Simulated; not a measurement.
**Single-point calculation, with input and output: InSe**

- system: InSe (R3m, 12 atoms in the cell)
- method: DFT PBEsol, scalar-relativistic, plane waves, PAW, no spin polarisation

The structure derives from an entry of the Crystallography Open Database. It belongs to a series of runs on one base structure; here: band edges sought over the zone.

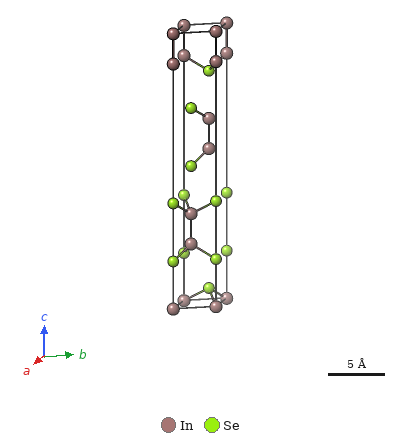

**Figure 1.** The input geometry (ball-and-stick view of the cell of the calculation, seen slightly off an axis). Near neighbours in the crystal (not all of them lie inside the picture): In has 1 In at 2.78 Å and 3 Se at 2.64 Å; Se has 3 In at 2.64 Å.

### Key numbers

```json
{"quantity": "outcome", "value": "converged"}
{"quantity": "space group (tolerance 0.01 Å)", "value": "R3m (160)"}
{"quantity": "electrons treated", "value": "174"}
{"quantity": "free energy", "value": "−65703.4814 eV"}
{"quantity": "Fermi energy", "value": "7.270 eV"}
{"quantity": "gap on the k-point mesh", "value": "0.37 eV"}
{"quantity": "gap on the band path", "value": "0.37 eV"}
{"quantity": "pressure", "value": "0.00 GPa"}
{"quantity": "largest force (length of the vector)", "value": "0.001 eV/Å"}
{"quantity": "hardware", "value": "1 thread of Intel Xeon @ 2.50GHz (Skylake/Cascade Lake), 64 GiB of memory available, shared host"}
{"quantity": "wall time", "value": "4 min"}
{"quantity": "peak memory", "value": "1.2 GiB"}
```

### Input
```yaml
crystal:
  lattice:
    - [4.00877431, 0.0, 0.0]
    - [-2.004387155, 3.4717003905, 0.0]
    - [0.0, 0.0, 25.2875813122]
  atoms:
    - { symbol: In, position: [0.6666666667, 0.3333333333, 0.3321404299] }
    - { symbol: In, position: [0.6666666667, 0.3333333333, 0.2223354732] }
    - { symbol: In, position: [0.3333333333, 0.6666666667, 0.6654737632] }
    - { symbol: In, position: [0.3333333333, 0.6666666667, 0.5556688065] }
    - { symbol: In, position: [0.0, 0.0, 0.9988070966] }
    - { symbol: In, position: [0.0, 0.0, 0.8890021398] }
    - { symbol: Se, position: [0.3333333333, 0.6666666667, 0.049317124] }
    - { symbol: Se, position: [0.0, 0.0, 0.1718403062] }
    - { symbol: Se, position: [0.0, 0.0, 0.3826504573] }
    - { symbol: Se, position: [0.6666666667, 0.3333333333, 0.5051736396] }
    - { symbol: Se, position: [0.6666666667, 0.3333333333, 0.7159837907] }
    - { symbol: Se, position: [0.3333333333, 0.6666666667, 0.8385069729] }
basis:
  ecutwfc: 420
kpoints:
  mp_grid: { grid: [12, 12, 2] }
  band_path: { path: [VBM, CBM], npoints: 2 }
hamiltonian:
  xc: pbesol
scf:
  occupations: { method: gaussian, width: 0.01 }
output:
  forces: true
  stress: true
  eigenvalues: true
checkpoint:
  read: start.run
  write: ck
  compress: false
  write_wavefunctions: false
  write_every: 100000
```

Command:
```bash
dft run input.yaml --threads 1 --pin off --max-ram 2560MiB --backend cpu --events-out ev --progress --plain --runs-dir out
```

### Log
```
Engine: dft, x86_64-unknown-linux-gnu
Pseudopotentials: kind: paw
Pseudopotential: In, paw, valence charge 13, recommended cutoff 420 eV (normal), In.paw
Pseudopotential: Se, paw, valence charge 16, recommended cutoff 420 eV (normal), Se.paw
Functional definition: PBEsol
  exchange = pbesol_x
  correlation = pbesol_c
Crystal: 12 atoms, lattice volume = 351.934 Å³
Basis set: ecut = 420 eV, 6901 PW (Γ), exchange–correlation on 54×54×360 points (8 copies of the dense FFT grid, shifted against one another)
Bands: 105, of which v1, the nominal top of the filled ones, is band 87 counted from 1 (86 counted from 0)
Symmetry: 18 space group operations
Space group: R3m (ITA 160), of the structure as read, at distance tolerance 7.1e-5 Å
k-points: 38 of 288 (time reversal used)
Non-local potential: In, projectors of the file, l = 0: 2, l = 1: 2, l = 2: 2, l = 3: 2
Non-local potential: Se, projectors of the file, l = 0: 2, l = 1: 2, l = 2: 3, l = 3: 1
PAW form: soft (Blöchl's): semilocal exchange-correlation on the pseudo side does not see the compensation charge
PAW frozen core: In, regenerated for the run's functional, and the local potential with it (the file was generated under x = pbe(κ = 0.804, μ = 0.2195149727645171), c = pbe(β = 0.06672455060314922))
PAW frozen core: Se, regenerated for the run's functional, and the local potential with it (the file was generated under x = pbe(κ = 0.804, μ = 0.2195149727645171), c = pbe(β = 0.06672455060314922))
PAW one-centre angular grid: In, 590 points (default); XC on 64 Gauss nodes
PAW one-centre angular grid: Se, 590 points (default); XC on 64 Gauss nodes
Initial density: read from a saved state, or passed on in memory by an earlier SCF of this step, an earlier step, the calling program or the single point that the run made first
Stability of the state it starts from, as read at its close in the unpolarized treatment: not read negative (Ritz values of 1 − χ₀K, real part plus size of imaginary part, from 0.98 to 1.5, by its mixing steps under the symmetry group of the SCF that read it)
Initial wavefunctions: pseudopotential atomic-orbital guess
Functional: x = pbesol(κ = 0.804, μ = 0.12345679012345678), c = pbesol(β = 0.046)
iter 1 solved again at ethr=7.03e-9 eV; its pass at ethr=3.10e-3 eV (dr2=1.22e-5 eV) is discarded
SCF iter   1: F=—  HF=-65703.481426 eV  |F-HF|=—  |Δ(HF+E_count)|=         —  Δρ=4.06e-6  dr2=6.90e-8  ethr=7.03e-9  ⟨swp⟩=3.6  Hψ=28413  notcnv=0
preconditioner: auto → Resta (q_TF=auto, 2.426 Å⁻¹)  ε∞=3.3  [insulator: Δε(μ)=0.370 eV  Ē_g=13.889 eV  σ=0.010 eV  W_gap=1.00  n_scr=96 (ndim 8)  ℏωp=21.1 eV  f_vac=0.078  D(μ)=0.00/eV (n_scr^D=0)  ε∞_Penn≈3.3]
SCF iter   2: F=-65703.481426 eV  HF=-65703.481426 eV  |F-HF|=6.14e-8  |Δ(HF+E_count)|=   5.56e-8  Δρ=2.38e-6  dr2=2.71e-8  ethr=3.97e-11  ⟨swp⟩=6.1  Hψ=15911  notcnv=0
SCF 1 converged in 2 iterations: F = -65703.481426 eV  dr2 = 2.71e-8
  greatest PAW one-centre occupation: 1.000 electrons in one spin orbital (limit 2), on the Se atom at site 11 (counted from 0), in its partial waves of l = 2
NSCF: frozen V_eff on 34 k-points
NSCF: frozen V_eff on 34 k-points
NSCF: frozen V_eff on 18 k-points
NSCF: frozen V_eff on 4 k-points
NSCF: frozen V_eff on 4 k-points
NSCF: frozen V_eff on 4 k-points
NSCF: frozen V_eff on 4 k-points
NSCF: frozen V_eff on 4 k-points
NSCF: frozen V_eff on 3 k-points
SCF converged after 2 iterations
Free energy (F): -65703.481426 eV
Harris-Foulkes:  -65703.481426 eV  (|F-HF|=6.14e-8)
Internal energy: -65703.481426 eV  (E = F + TS)
E sigma→0 (E₀):  -65703.481426 eV
Fermi energy:    7.270066 eV
--- Per-component energies (eV) ---
  E_band       = -2769.632011
  E_kinetic    = 2169.301611
  E_local      = -23777.264932  (includes V_loc(G=0)·N_el)
  E_nonlocal   = -1345.321838
  E_hartree    = 10940.093416
  E_xc         = -1898.702359
  E_vxc        = -1184.986070  (∫ρ·V_xc dr)
  E_paw        = -35712.294093  (= ΣΔE_a)
  E_vpaw       = -511.553401  (= ΣTr[D̂ρ^β])
  E_aug_tail   = -0.003478  (compensation charges beyond the density's cutoff)
  E_ewald      = -16086.755871
  E_core_change = 7.466118  (= ΣΔE_core)
  E_smearing   = -0.000000  (= −TS)
  E_closure    = 0.000000  (closes the sum)
  Σ components = -65703.481426   (vs F -65703.481426, Δ=0.00e0)
--- Forces (eV/Å), atoms counted from 1 ---
  atom   1  In    -0.00000000     0.00000000    -0.00105230
  atom   2  In     0.00000000     0.00000000     0.00103863
  atom   3  In    -0.00000000     0.00000000    -0.00105230
  atom   4  In     0.00000000     0.00000000     0.00103863
  atom   5  In    -0.00000000     0.00000000    -0.00105230
  atom   6  In     0.00000000     0.00000000     0.00103863
  atom   7  Se     0.00000000    -0.00000000     0.00007795
  atom   8  Se     0.00000000    -0.00000000    -0.00006780
  atom   9  Se     0.00000000    -0.00000000     0.00007795
  atom  10  Se     0.00000000    -0.00000000    -0.00006780
  atom  11  Se     0.00000000    -0.00000000     0.00007795
  atom  12  Se     0.00000000    -0.00000000    -0.00006780
  max |Σ_I F_I| component: 1.06e-5 eV/Å
--- Stress (GPa, compression-positive) ---
       -0.001737       0.000000       0.000000
       -0.000000      -0.001737      -0.000000
        0.000000      -0.000000      -0.000286
  P = ⅓ Tr σ = -0.0013 GPa (-0.013 kbar)
--- Band table (eV; the first three rows and the last of 38) ---
  k-point 0: bands = ["-40.4127", "-40.4127", "-40.4127", "-40.4127", "-40.4127", "-40.4127", "-40.4115", "-40.4115", "-40.4115", "-40.4115", "-40.4115", "-40.4115", "-40.3846", "-40.3846", "-40.3846", "-40.3846", "-40.3846", "-40.3846", "-40.3843", "-40.3843", "-40.3843", "-40.3843", "-40.3843", "-40.3843", "-40.3741", "-40.3741", "-40.3741", "-40.3739", "-40.3739", "-40.3739", "-7.6615", "-7.6615", "-7.6615", "-7.4624", "-7.4624", "-7.4624", "-7.4624", "-7.4623", "-7.4623", "-7.3725", "-7.3725", "-7.3724", "-7.3724", "-7.3724", "-7.3724", "-7.3629", "-7.3629", "-7.3629", "-7.3629", "-7.3629", "-7.3629", "-7.1794", "-7.1794", "-7.1793", "-7.1793", "-7.1793", "-7.1793", "-7.1765", "-7.1765", "-7.1690", "-6.4392", "-6.3469", "-6.3469", "-6.1309", "-6.1309", "-6.0335", "0.7203", "0.9525", "0.9525", "2.9864", "2.9864", "3.6615", "5.5560", "5.7550", "5.7550", "5.7550", "5.7550", "5.8161", "5.8161", "5.8991", "5.8991", "5.9654", "5.9654", "5.9654", "5.9654", "6.5196", "6.5196", "7.9719", "7.9719", "8.7308", "9.1043", "9.1684", "9.1684", "11.3430", "11.3430", "11.3430", "11.3430", "11.4044", "11.4044", "12.3279", "12.5625", "12.5625", "12.6560", "12.6560", "12.6560"]
  k-point 1: bands = ["-40.4127", "-40.4127", "-40.4127", "-40.4127", "-40.4127", "-40.4127", "-40.4115", "-40.4115", "-40.4115", "-40.4115", "-40.4115", "-40.4115", "-40.3846", "-40.3846", "-40.3846", "-40.3846", "-40.3846", "-40.3846", "-40.3843", "-40.3843", "-40.3843", "-40.3843", "-40.3843", "-40.3843", "-40.3741", "-40.3741", "-40.3741", "-40.3739", "-40.3739", "-40.3739", "-7.6615", "-7.6615", "-7.6614", "-7.4625", "-7.4625", "-7.4624", "-7.4624", "-7.4624", "-7.4624", "-7.3725", "-7.3725", "-7.3725", "-7.3725", "-7.3724", "-7.3724", "-7.3629", "-7.3629", "-7.3629", "-7.3629", "-7.3629", "-7.3629", "-7.1793", "-7.1793", "-7.1793", "-7.1793", "-7.1792", "-7.1792", "-7.1788", "-7.1716", "-7.1716", "-6.4139", "-6.4139", "-6.2846", "-6.1950", "-6.0604", "-6.0604", "0.7899", "0.7899", "1.0516", "2.7834", "3.4110", "3.4110", "5.7419", "5.7419", "5.7890", "5.7890", "5.7890", "5.7890", "5.8712", "5.8712", "5.9280", "5.9280", "5.9280", "5.9280", "5.9801", "5.9801", "7.0853", "7.4548", "8.4953", "8.4953", "9.1442", "9.1442", "9.1714", "11.3241", "11.3241", "11.3830", "11.3830", "11.3830", "11.3830", "12.4465", "12.4465", "12.5946", "12.5946", "12.5946", "12.5946"]
  k-point 2: bands = ["-40.4127", "-40.4127", "-40.4127", "-40.4127", "-40.4127", "-40.4127", "-40.4115", "-40.4115", "-40.4115", "-40.4115", "-40.4115", "-40.4115", "-40.3846", "-40.3846", "-40.3846", "-40.3846", "-40.3846", "-40.3846", "-40.3843", "-40.3843", "-40.3843", "-40.3843", "-40.3843", "-40.3843", "-40.3741", "-40.3741", "-40.3741", "-40.3739", "-40.3739", "-40.3739", "-7.6616", "-7.6614", "-7.6614", "-7.4926", "-7.4896", "-7.4895", "-7.4614", "-7.4613", "-7.4612", "-7.4092", "-7.4091", "-7.4051", "-7.3674", "-7.3673", "-7.3673", "-7.3650", "-7.3650", "-7.3650", "-7.3593", "-7.3593", "-7.3592", "-7.2091", "-7.2091", "-7.2054", "-7.1800", "-7.1799", "-7.1799", "-7.1326", "-7.1326", "-7.1313", "-6.3580", "-6.2700", "-6.2699", "-6.0601", "-6.0600", "-5.9658", "0.7703", "0.9856", "0.9868", "2.9906", "2.9953", "3.5484", "5.1796", "5.3347", "5.3441", "5.4231", "5.4408", "5.6181", "5.6461", "5.6734", "5.7168", "5.8290", "5.8769", "5.9069", "5.9101", "6.6989", "6.7067", "8.2863", "8.3143", "8.9350", "9.4997", "9.5277", "9.5317", "10.9737", "10.9777", "11.0093", "11.3984", "11.4362", "11.4823", "12.2062", "12.2200", "12.3742", "12.4774", "12.7185", "12.7742"]
  k-point 37: bands = ["-40.4126", "-40.4126", "-40.4126", "-40.4126", "-40.4126", "-40.4126", "-40.4114", "-40.4114", "-40.4114", "-40.4114", "-40.4114", "-40.4114", "-40.3846", "-40.3846", "-40.3846", "-40.3846", "-40.3846", "-40.3846", "-40.3844", "-40.3844", "-40.3844", "-40.3843", "-40.3843", "-40.3843", "-40.3740", "-40.3740", "-40.3740", "-40.3738", "-40.3738", "-40.3738", "-7.7942", "-7.7942", "-7.7942", "-7.6976", "-7.6976", "-7.6976", "-7.5959", "-7.5959", "-7.5959", "-7.4844", "-7.4844", "-7.4844", "-7.3633", "-7.3633", "-7.3633", "-7.3220", "-7.3220", "-7.3220", "-7.3105", "-7.3105", "-7.3105", "-7.2173", "-7.2173", "-7.2173", "-7.2123", "-7.2123", "-7.2123", "-7.0074", "-7.0074", "-7.0074", "-4.9605", "-4.9605", "-4.9605", "-4.8898", "-4.8898", "-4.8898", "0.8316", "0.8316", "0.8316", "1.5960", "1.5960", "1.5960", "3.0982", "3.0982", "3.0982", "3.4142", "3.4142", "3.4142", "4.4829", "4.4829", "4.4829", "4.9058", "4.9058", "4.9058", "5.3507", "5.3507", "5.3507", "8.7857", "8.7857", "8.7857", "9.5154", "9.5154", "9.5154", "10.3198", "10.3198", "10.3198", "11.4396", "11.4396", "11.4396", "12.7805", "12.7805", "12.7805", "13.6623", "13.6623", "13.6623"]
```

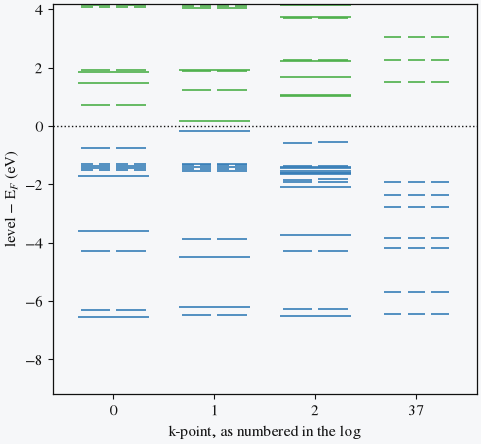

**Figure 2.** Kohn–Sham levels near the Fermi level (dotted) at the few k-points that the log prints; levels within 0.02 eV of each other stand side by side. Among these points the highest filled and lowest empty levels are 0.37 eV apart, which is the gap on the mesh.
